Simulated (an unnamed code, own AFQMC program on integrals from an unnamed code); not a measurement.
# AlBCl (doublet): AFQMC on the coupled-cluster ladder at distance B1–Al2 = 2.149 Å, cc-pVDZ

How near does AFQMC come to the top of the ladder for AlBCl (doublet)?

Program: unnamed code, Gaussian basis, and an in-house AFQMC program on its integrals; all values are calculated. Level of theory: cc-pVDZ, frozen cores. These are calculated values, not measurements.

Plan: PBE (unrestricted); r2SCAN (unrestricted); PBE0 (unrestricted); B3LYP (unrestricted); wB97M-V (unrestricted); B2PLYP (unrestricted); CCSD(T) on UHF; Phaseless AFQMC, CISD trial on UHF; Free-projection AFQMC, CISD trial on UHF; CCSD(T) on ROHF; CCSDT(Q) on ROHF; Phaseless AFQMC, CISD trial on ROHF; Phaseless AFQMC, single-determinant trial on ROHF.

5 further runs of the same task are left out: 5 that didn't finish. Runs told in other sessions of the task aren't counted.

### Step 1. The geometry

The geometry derives from a PBE0/def2-TZVP stationary point (not a proven minimum). One bond is set to the value named and the two fragments are kept rigid.

3 atoms, charge 0, spin multiplicity 2.

Atoms are counted from 1 here; the program's logs count them from 0.

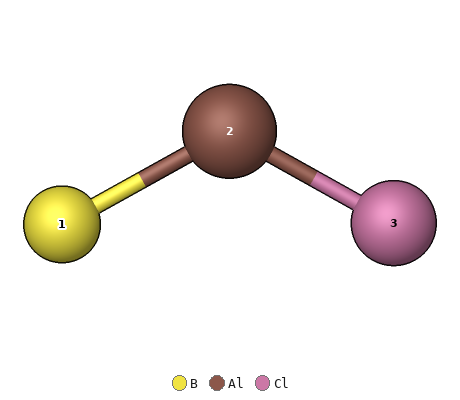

The structure; boron yellow, aluminium brown, chlorine pink; atoms are numbered from 1 in the order of the file.

### Step 2. PBE (unrestricted)

in.yaml

```yaml
crystal:
  periodic: [false, false, false]
  atoms:
    - {symbol: B, position_ang: [0.000000, 0.761887, -2.406751]}
    - {symbol: Al, position_ang: [0.000000, -0.553323, -0.706867]}
    - {symbol: Cl, position_ang: [0.000000, 0.188778, 1.271874]}
basis:
  gaussian: {orbitals: cc-pVDZ}
magnetization: {spin_polarized: true, initial_magnetization: 1}
hamiltonian: {xc: {name: PBE}}
output: {orbitals: {seedname: orbitals}}
```

Command:

```sh
> dft run in.yaml --threads 1 --pin off --events-out ev --progress --plain --max-ram 1382MiB
```

Log:

```text
Functional definition: PBE
  name "PBE"
  cite "Perdew, Burke & Ernzerhof, Phys. Rev. Lett. 77, 3865 (1996) doi:10.1103/PhysRevLett.77.3865"
  parent pbe
  parameter kappa = 0.804
  parameter beta = 0.06672455060314922
  exchange = pbe_x(kappa = kappa, mu = beta*pi^2/3)
  correlation = pbe_c(beta = beta)
509 factors; integrals over basis functions are off by at most 7.2e-4 eV
mean field evaluation 1: about -19780.4530 eV, gradient 1.5e1 eV
mean field evaluation 2: about -19764.6595 eV, gradient 3.4e1 eV
mean field evaluation 4: about -19782.2888 eV, gradient 6.7e0 eV
mean field evaluation 8: about -19782.8037 eV, gradient 2.1e-1 eV
mean field evaluation 16: about -19782.8148 eV, gradient 4.2e-2 eV
mean field evaluation 32: about -19782.8150 eV, gradient 6.7e-6 eV
mean field evaluation 64: about -19781.2160 eV, gradient 4.9e0 eV
mean field evaluation 96: about -19782.7600 eV, gradient 2.7e-1 eV
mean field -19782.81502433 eV, -727.0050428704 hartree, gradient 6.7e-6 eV, S^2 0.902772; 10 other end points of the search recorded, 0 dependent functions left out
reference -19782.81505537 eV, -727.0050440113 hartree; 18, 17 occupied and 32, 33 virtual orbitals, 509 factors
Total energy: -19782.81505537 eV, -727.0050440113 hartree
```

It took 7 s on 1 thread of Intel Xeon 6975P-C (Granite Rapids), shared host.

From the report: ⟨S²⟩ of the determinant 0.903 (pure doublet: 0.75).

### Step 3. r2SCAN (unrestricted)

in.yaml: that of step 2 with these lines changed.

```diff
@@ -9,3 +9,2 @@
 magnetization: {spin_polarized: true, initial_magnetization: 1}
-hamiltonian: {xc: {name: PBE}}
-output: {orbitals: {seedname: orbitals}}
+hamiltonian: {xc: {name: r2SCAN}}
```

Launched as before.

Log, shortened:

```text
Functional definition: r2SCAN
  name "r2SCAN"
  cite "Furness, Kaplan, Ning, Perdew & Sun, J. Phys. Chem. Lett. 11, 8208 (2020) doi:10.1021/acs.jpclett.0c02405"
  cite "Furness, Kaplan, Ning, Perdew & Sun, J. Phys. Chem. Lett. 11, 9248 (2020) doi:10.1021/acs.jpclett.0c03077"
  parent r2scan
[...]
509 factors; integrals over basis functions are off by at most 7.2e-4 eV
[...]
mean field -19790.79500132 eV, -727.2983016158 hartree, gradient 4.1e-6 eV, S^2 1.283264; 9 other end points of the search recorded, 0 dependent functions left out
reference -19790.79501308 eV, -727.2983020479 hartree; 18, 17 occupied and 32, 33 virtual orbitals, 509 factors
Total energy: -19790.79501308 eV, -727.2983020479 hartree
```

Wall time 13 s (1 thread of Intel Xeon 6975P-C (Granite Rapids), shared host).

From the report: ⟨S²⟩ of the determinant 1.283 (pure doublet: 0.75). The determinant of r2SCAN (⟨S²⟩ 1.28) is far from a pure spin state, so its energy mixes those of several spin states; that is harmless only where they are near-degenerate.

### Step 4. PBE0 (unrestricted)

in.yaml: that of step 3 with these lines changed.

```diff
@@ -9,2 +9,3 @@
 magnetization: {spin_polarized: true, initial_magnetization: 1}
-hamiltonian: {xc: {name: r2SCAN}}
+hamiltonian: {xc: {name: PBE0}}
+output: {orbitals: {seedname: orbitals}}
```

Same command.

Log, shortened:

```text
Functional definition: PBE0
  name "PBE0"
  cite "Adamo & Barone, J. Chem. Phys. 110, 6158 (1999) doi:10.1063/1.478522"
  cite "Perdew, Burke & Ernzerhof, Phys. Rev. Lett. 77, 3865 (1996) doi:10.1103/PhysRevLett.77.3865"
  parent pbe
[...]
509 factors; integrals over basis functions are off by at most 7.2e-4 eV
[...]
mean field -19784.53013916 eV, -727.0680721778 hartree, gradient 6.1e-6 eV, S^2 1.172170; 6 other end points of the search recorded, 0 dependent functions left out
reference -19784.53016288 eV, -727.0680730497 hartree; 18, 17 occupied and 32, 33 virtual orbitals, 509 factors
Total energy: -19784.53016288 eV, -727.0680730497 hartree
```

Wall time 5.5 s (1 thread of Intel Xeon 6975P-C (Granite Rapids), shared host).

From the report: ⟨S²⟩ of the determinant 1.172 (pure doublet: 0.75).

### Step 5. B3LYP (unrestricted)

in.yaml: that of step 4 with these lines changed.

```diff
@@ -9,3 +9,2 @@
 magnetization: {spin_polarized: true, initial_magnetization: 1}
-hamiltonian: {xc: {name: PBE0}}
-output: {orbitals: {seedname: orbitals}}
+hamiltonian: {xc: {name: B3LYP}}
```

Launched as before.

Log, shortened:

```text
Functional definition: B3LYP
  name "B3LYP"
  cite "Stephens, Devlin, Chabalowski & Frisch, J. Phys. Chem. 98, 11623 (1994) doi:10.1021/j100096a001"
  cite "Becke, Phys. Rev. A 38, 3098 (1988) doi:10.1103/PhysRevA.38.3098"
  cite "Lee, Yang & Parr, Phys. Rev. B 37, 785 (1988) doi:10.1103/PhysRevB.37.785"
  cite "Vosko, Wilk & Nusair, Can. J. Phys. 58, 1200 (1980) doi:10.1139/p80-159"
[...]
509 factors; integrals over basis functions are off by at most 7.2e-4 eV
[...]
mean field -19793.72243066 eV, -727.4058826598 hartree, gradient 7.0e-6 eV, S^2 0.971060; 5 other end points of the search recorded, 0 dependent functions left out
reference -19793.72263146 eV, -727.4058900389 hartree; 18, 17 occupied and 32, 33 virtual orbitals, 509 factors
Total energy: -19793.72263146 eV, -727.4058900389 hartree
```

It took 2.8 s on 1 thread of Intel Xeon 6975P-C (Granite Rapids), shared host.

From the report: ⟨S²⟩ of the determinant 0.971 (pure doublet: 0.75).

### Step 6. wB97M-V (unrestricted)

in.yaml: that of step 5 with these lines changed.

```diff
@@ -9,2 +9,3 @@
 magnetization: {spin_polarized: true, initial_magnetization: 1}
-hamiltonian: {xc: {name: B3LYP}}
+hamiltonian: {xc: {name: wB97M-V}}
+output: {orbitals: {seedname: orbitals}}
```

The command is unchanged.

Log, shortened:

```text
Functional definition: wB97M-V
  name "wB97M-V"
  cite "Mardirossian & Head-Gordon, J. Chem. Phys. 144, 214110 (2016) doi:10.1063/1.4952647"
  cite "Becke, J. Chem. Phys. 107, 8554 (1997) doi:10.1063/1.475007"
  cite "Vydrov & Van Voorhis, J. Chem. Phys. 133, 244103 (2010) doi:10.1063/1.3521275"
  # Of w^i u^j: cxij and so on, Table III.
[...]
  gx(w, u) = 1 - cx + cx01*u + cx10*w
  gss(w, u) = css00 + css04*u^4 + css10*w + css20*w^2 + css43*w^4*u^3
  gos(w, u) = cos00 + cos10*w + (cos20 + cos21*u)*w^2 + (cos60 + cos61*u)*w^6
[...]
      + integral(e_c_pw_mod_opposite_spin*gos(b97_w_opposite, b97_u_opposite)) + vv10(b, c)
509 factors; integrals over basis functions are off by at most 7.2e-4 eV
151 factors; integrals over basis functions are off by at most 1.7e-5 eV
[...]
mean field -19791.36619058 eV, -727.3192924338 hartree, gradient 8.3e-6 eV, S^2 0.924444; 5 other end points of the search recorded, 0 dependent functions left out
reference -19791.36622576 eV, -727.3192937268 hartree; 18, 17 occupied and 32, 33 virtual orbitals, 509 factors
Total energy: -19791.36622576 eV, -727.3192937268 hartree
```

It took 12 s on 1 thread of Intel Xeon 6975P-C (Granite Rapids), shared host.

From the report: ⟨S²⟩ of the determinant 0.924 (pure doublet: 0.75).

### Step 7. B2PLYP (unrestricted)

in.yaml: that of step 6 with these lines changed.

```diff
@@ -9,3 +9,3 @@
 magnetization: {spin_polarized: true, initial_magnetization: 1}
-hamiltonian: {xc: {name: wB97M-V}}
-output: {orbitals: {seedname: orbitals}}
+hamiltonian: {xc: {name: B2PLYP}}
+correlation: {electrons: outside_noble_gas}
```

Launched as before.

Log, shortened:

```text
Functional definition: B2PLYP
  name "B2PLYP"
  cite "Grimme, J. Chem. Phys. 124, 034108 (2006) doi:10.1063/1.2148954"
  cite "Becke, Phys. Rev. A 38, 3098 (1988) doi:10.1103/PhysRevA.38.3098"
  cite "Lee, Yang & Parr, Phys. Rev. B 37, 785 (1988) doi:10.1103/PhysRevB.37.785"
[...]
509 factors; integrals over basis functions are off by at most 7.2e-4 eV
[...]
mean field -19782.60419107 eV, -726.9972948913 hartree, gradient 1.4e-6 eV, S^2 1.337542; 7 other end points of the search recorded, 0 dependent functions left out
11 core orbitals not correlated: weight in the atoms' cores, before any rotation towards them, 1.000 or more for the frozen orbitals, at most 0.000 for the correlated occupied ones
reference -19782.60431978 eV, -726.9972996211 hartree; 7, 6 occupied and 32, 33 virtual orbitals, 509 factors
second order -7.50608988 eV of doubles, -0.00000000 eV of singles
Total energy: -19784.63096405 eV, -727.0717774243 hartree
```

Wall time 7.5 s (1 thread of Intel Xeon 6975P-C (Granite Rapids), shared host).

From the report: ⟨S²⟩ of the determinant 1.338 (pure doublet: 0.75). The determinant of B2PLYP (⟨S²⟩ 1.34) is far from a pure spin state, so its energy mixes those of several spin states; that is harmless only where they are near-degenerate.

### Step 8. CCSD(T) on UHF

in.yaml: that of step 7 with these lines changed.

```diff
@@ -9,3 +9,2 @@
 magnetization: {spin_polarized: true, initial_magnetization: 1}
-hamiltonian: {xc: {name: B2PLYP}}
-correlation: {electrons: outside_noble_gas}
+correlation: {method: ccsd_t, electrons: outside_noble_gas, hamiltonian_folder: ham}
```

Launched as before.

Log, shortened:

```text
Functional definition: HF
  name "HF"
  cite "Fock, Z. Phys. 61, 126 (1930) doi:10.1007/BF01340294"
  parent pbe
[...]
509 factors; integrals over basis functions are off by at most 7.2e-4 eV
[...]
mean field -19756.41137286 eV, -726.0347265759 hartree, gradient 3.7e-6 eV, S^2 1.599232; 27 other end points of the search recorded, 0 dependent functions left out
determinant -19756.41137286 eV, -726.0347265759 hartree, with singles and doubles -19763.19088879 eV, -726.2838691909 hartree
determinant -19756.18596489 eV, -726.0264429860 hartree, with singles and doubles -19763.03524643 eV, -726.2781494398 hartree
determinant -19756.17060546 eV, -726.0258785371 hartree, with singles and doubles -19763.06326004 eV, -726.2791789210 hartree
determinant -19756.14489293 eV, -726.0249336190 hartree, with singles and doubles -19763.09851165 eV, -726.2804743939 hartree
[...]
determinant -19755.79933669 eV, -726.0122346617 hartree, with singles and doubles -19763.19577799 eV, -726.2840488659 hartree
determinant -19755.64455575 eV, -726.0065465670 hartree, with singles and doubles -19763.21297433 eV, -726.2846808198 hartree
determinant -19755.46033868 eV, -725.9997767144 hartree, with singles and doubles -19763.20728571 eV, -726.2844717669 hartree
determinant -19755.51657641 eV, -726.0018434131 hartree, with singles and doubles -19763.27367407 eV, -726.2869114941 hartree
11 core orbitals not correlated: weight in the atoms' cores, before any rotation towards them, 1.000 or more for the frozen orbitals, at most 0.000 for the correlated occupied ones
reference -19756.41137286 eV, -726.0347265759 hartree; 7, 6 occupied and 32, 33 virtual orbitals, 509 factors
second order -5.65757693 eV of doubles, -0.00000000 eV of singles
cycle   1  -6.83990111 eV  change   -2.2e-6 eV  update   4.4e-6
perturbative correction -0.25854498 eV, -0.0095013528 hartree
Total energy: -19763.50981894 eV, -726.2955896581 hartree
```

Run time: 21 s. Hardware: 1 thread of Intel Xeon 6975P-C (Granite Rapids), shared host.

From the report: ⟨S²⟩ of the determinant 1.599 (pure doublet: 0.75); correlation -7.0984 eV; T1 0.066; largest double amplitude 0.14. The determinant of CCSD(T) (⟨S²⟩ 1.60) is far from a pure spin state, so its energy mixes those of several spin states; high orders of coupled cluster remove much of that, low ones don't.

This run also writes the integrals to the folder ham.

### Step 9. Phaseless AFQMC, CISD trial on UHF

It reads the integrals that the CCSD(T) run on this determinant wrote.

Command:

```sh
> afqmc ham --method phaseless --trial cisd --walkers 60 --populations 1 --least-time 40 --time-step 0.005 --steps-per-block 50 --equilibration-blocks 28 --max-blocks 300 --target-error 0.00043 --factor-cut 1e-05 --start spin_pure --seed 553 --release-times 0.24,0.51,0.99,1.62,2.4 --release-step 0.03 --release-every 4 --taylor-order 6
```

Log:

```text
orbitals 39  electrons 7 6  factors 289 of 509
reference energy -726.03472658 Eh
CCSD correlation -0.25136167 Eh in 22 cycles, weight of the determinant in the CISD state 0.7338
energy of the start -726.229493 Eh
 block  time / (1/Eh)  mean weight  energy / Eh
     1     0.250  1.0014  -726.251665
     2     0.500  0.9998  -726.264136
     3     0.750  1.0007  -726.265618
     4     1.000  0.9996  -726.279936
     5     1.250  1.0028  -726.282704
     6     1.500  0.9982  -726.282152
     7     1.750  0.9998  -726.293177
     8     2.000  0.9991  -726.287118
     9     2.250  0.9996  -726.286653
    10     2.500  1.0018  -726.293525
    17     4.250  0.9998  -726.300967
    25     6.250  1.0024  -726.291141
    33     8.250  0.9994  -726.309623
    41    10.250  0.9982  -726.292067
    49    12.250  0.9988  -726.299118
    57    14.250  1.0018  -726.291570
    65    16.250  0.9976  -726.289549
    73    18.250  1.0012  -726.292538
    81    20.250  0.9993  -726.305251
    89    22.250  1.0004  -726.312053
    97    24.250  0.9975  -726.301555
   105    26.250  0.9990  -726.299608
   113    28.250  0.9993  -726.293083
   121    30.250  1.0016  -726.298732
   129    32.250  1.0016  -726.300524
   137    34.250  1.0002  -726.281810
   145    36.250  0.9992  -726.298357
   153    38.250  1.0021  -726.294202
   161    40.250  1.0019  -726.315474
   169    42.250  0.9975  -726.291260
   177    44.250  1.0015  -726.295002
   185    46.250  1.0007  -726.307966
   193    48.250  1.0007  -726.290262
   201    50.250  0.9961  -726.302965
   209    52.250  0.9986  -726.327962
   217    54.250  0.9981  -726.324026
   225    56.250  1.0004  -726.300925
   233    58.250  1.0021  -726.303861
   241    60.250  1.0025  -726.299716
   249    62.250  0.9977  -726.288762
   257    64.250  1.0025  -726.296901
   265    66.250  1.0019  -726.294281
   273    68.250  0.9998  -726.293858
   281    70.250  1.0006  -726.296658
   289    72.250  0.9986  -726.305501
   297    74.250  0.9958  -726.286040
   305    76.250  0.9989  -726.292838
   313    78.250  1.0005  -726.293145
   321    80.250  0.9972  -726.295818
blocks merged  error / Eh  count
     1  0.000519  300
     2  0.000659  150
     4  0.000816  75
     8  0.000938  37
    16  0.001065  18
    32  0.001239  9
released: time / (1/Eh)  energy / Eh  error  mean overlap
  0.24  -726.300511  0.001008  0.9907
  0.51  -726.301023  0.001049  0.9858
  0.99  -726.300893  0.001095  0.9872
  1.62  -726.302399  0.001452  0.9833
  2.40  -726.299470  0.001635  0.9895
energy -726.299277 +/- 0.001065 Eh
```

Energy -19763.6101 ± 0.0290 eV. Caveats: constraint bias not in the error; error above the target.

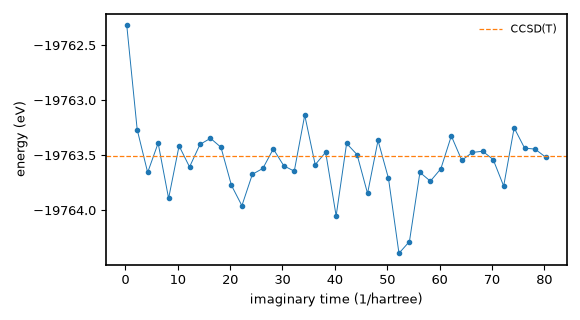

Block energies along the walk.

### Step 10. Free-projection AFQMC, CISD trial on UHF

It reads the integrals that the CCSD(T) run on this determinant wrote.

Command:

```sh
> afqmc ham --method free --trial cisd --walkers 60 --time-step 0.03 --max-blocks 80 --target-error 0.00043 --factor-cut 1e-05 --seed 467 --times 0,0.21,0.42,0.81,1.2,1.8,2.4,3 --taylor-order 8
```

Log:

```text
orbitals 39  electrons 7 6  factors 289 of 509
reference energy -726.03472658 Eh
CCSD correlation -0.25136167 Eh in 22 cycles, weight of the determinant in the CISD state 0.7338
repeat  energy at the last time / Eh  error
    10  -726.300961  0.004359
    20  -726.303545  0.003043
    30  -726.301697  0.002261
    40  -726.301089  0.001787
    50  -726.299076  0.001583
    60  -726.298644  0.001439
    70  -726.298786  0.001263
    80  -726.299386  0.001169
time / (1/Eh)  energy / Eh  error  mean overlap
  0.00  -726.286123  0.000397  1.3621
  0.21  -726.289705  0.000439  1.3600
  0.42  -726.291921  0.000449  1.3617
  0.81  -726.293845  0.000513  1.3705
  1.20  -726.296801  0.000724  1.3517
  1.80  -726.297438  0.000852  1.3562
  2.40  -726.299878  0.000928  1.3469
  3.00  -726.299386  0.001169  1.3456
energy -726.299386 +/- 0.001169 Eh
```

Energy -19763.6131 ± 0.0318 eV. Caveats: remainder of the start not in the error; start is not spin pure; error above the target.

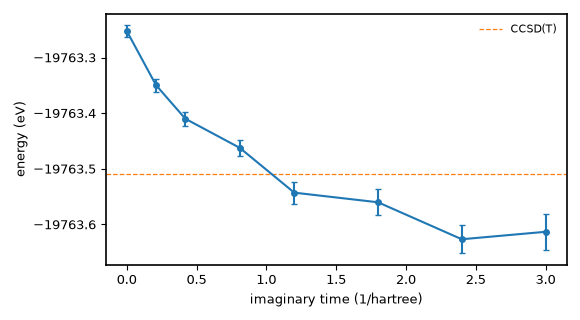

Energy against projection time, with error bars.

### Step 11. CCSD(T) on ROHF

in.yaml: that of step 8 with these lines changed.

```diff
@@ -8,3 +8,3 @@
   gaussian: {orbitals: cc-pVDZ}
-magnetization: {spin_polarized: true, initial_magnetization: 1}
+magnetization: {spin_polarized: false, initial_magnetization: 1}
 correlation: {method: ccsd_t, electrons: outside_noble_gas, hamiltonian_folder: ham}
```

Command:

```sh
> dft run in.yaml --threads 1 --pin off --events-out ev --progress --plain --max-ram 1382MiB
```

Log, shortened:

```text
Functional definition: HF
  name "HF"
  cite "Fock, Z. Phys. 61, 126 (1930) doi:10.1007/BF01340294"
  parent pbe
[...]
509 factors; integrals over basis functions are off by at most 7.2e-4 eV
[...]
mean field -19755.54637386 eV, -726.0029384489 hartree, gradient 1.2e-6 eV, S^2 0.750000; 18 other end points of the search recorded, 0 dependent functions left out
[...]
determinant -19755.54637386 eV, -726.0029384489 hartree, with singles and doubles -19763.21120907 eV, -726.2846159477 hartree
determinant -19755.44532264 eV, -725.9992248853 hartree, with singles and doubles -19763.27868674 eV, -726.2870957064 hartree
determinant -19755.42585721 eV, -725.9985095440 hartree, with singles and doubles -19762.98534882 eV, -726.2763157365 hartree
determinant -19755.40018967 eV, -725.9975662792 hartree, with singles and doubles -19763.12263338 eV, -726.2813608510 hartree
[...]
determinant -19755.40018967 eV, -725.9975662792 hartree, with singles and doubles -19763.20520228 eV, -726.2843952020 hartree
determinant -19755.29084514 eV, -725.9935479418 hartree, with singles and doubles -19763.16925161 eV, -726.2830740393 hartree
determinant -19755.29084514 eV, -725.9935479418 hartree, with singles and doubles -19763.19902646 eV, -726.2841682450 hartree
unrestricted determinant -19756.41137286 eV, -726.0347265759 hartree, S^2 1.5992
11 core orbitals not correlated: weight in the atoms' cores, before any rotation towards them, 1.000 or more for the frozen orbitals, at most 0.000 for the correlated occupied ones
reference -19755.44532264 eV, -725.9992248853 hartree; 7, 6 occupied and 32, 33 virtual orbitals, 509 factors
second order -6.60887341 eV of doubles, -0.04944341 eV of singles
cycle   1  -7.83582631 eV  change   -5.5e-7 eV  update   3.8e-6
perturbative correction -0.31252748 eV, -0.0114851731 hartree
Total energy: -19763.59367643 eV, -726.2986713639 hartree
```

Wall time 16 s (1 thread of Intel Xeon 6975P-C (Granite Rapids), shared host).

From the report: correlation -8.1484 eV; T1 0.034; largest double amplitude 0.21.

This run also writes the integrals to the folder ham.

### Step 12. CCSDT(Q) on ROHF

in.yaml: that of step 11 with these lines changed.

```diff
@@ -9,2 +9,2 @@
 magnetization: {spin_polarized: false, initial_magnetization: 1}
-correlation: {method: ccsd_t, electrons: outside_noble_gas, hamiltonian_folder: ham}
+correlation: {method: ccsdt_q, electrons: outside_noble_gas}
```

Launched as before.

Log, shortened:

```text
Functional definition: HF
  name "HF"
  cite "Fock, Z. Phys. 61, 126 (1930) doi:10.1007/BF01340294"
  parent pbe
[...]
946 factors; integrals over basis functions are off by at most 1.6e-7 eV
[...]
mean field -19755.54644009 eV, -726.0029408831 hartree, gradient 1.4e-7 eV, S^2 0.750000; 18 other end points of the search recorded, 0 dependent functions left out
[...]
determinant -19755.54644009 eV, -726.0029408831 hartree, with singles and doubles -19763.21129401 eV, -726.2846190689 hartree
determinant -19755.44538804 eV, -725.9992272885 hartree, with singles and doubles -19763.27877117 eV, -726.2870988091 hartree
determinant -19755.42592320 eV, -725.9985119688 hartree, with singles and doubles -19762.98542950 eV, -726.2763187015 hartree
determinant -19755.40025568 eV, -725.9975687049 hartree, with singles and doubles -19763.12271918 eV, -726.2813640041 hartree
[...]
determinant -19755.40025568 eV, -725.9975687049 hartree, with singles and doubles -19763.20528751 eV, -726.2843983344 hartree
determinant -19755.29091056 eV, -725.9935503460 hartree, with singles and doubles -19763.16933606 eV, -726.2830771430 hartree
determinant -19755.29091056 eV, -725.9935503460 hartree, with singles and doubles -19763.19911044 eV, -726.2841713311 hartree
unrestricted determinant -19756.41144659 eV, -726.0347292855 hartree, S^2 1.5992
11 core orbitals not correlated: weight in the atoms' cores, before any rotation towards them, 1.000 or more for the frozen orbitals, at most 0.000 for the correlated occupied ones
reference -19755.44538804 eV, -725.9992272885 hartree; 7, 6 occupied and 32, 33 virtual orbitals, 946 factors
second order -6.60890073 eV of doubles, -0.04944335 eV of singles
cycle   1  -7.38586550 eV  change   -7.3e-1 eV  update   1.2e-1
[...]
cycle  33  -8.20825403 eV  change   -7.4e-8 eV  update   1.4e-6
perturbative correction -0.02680111 eV, -0.0009849226 hartree
Total energy: -19763.68044318 eV, -726.3018599830 hartree
```

Wall time 56 s (1 thread of Intel Xeon 6975P-C (Granite Rapids), shared host); peak memory 0.64 GiB.

From the report: correlation -8.2351 eV; T1 0.033; largest double amplitude 0.25.

(Continued in part 2 of 2.)
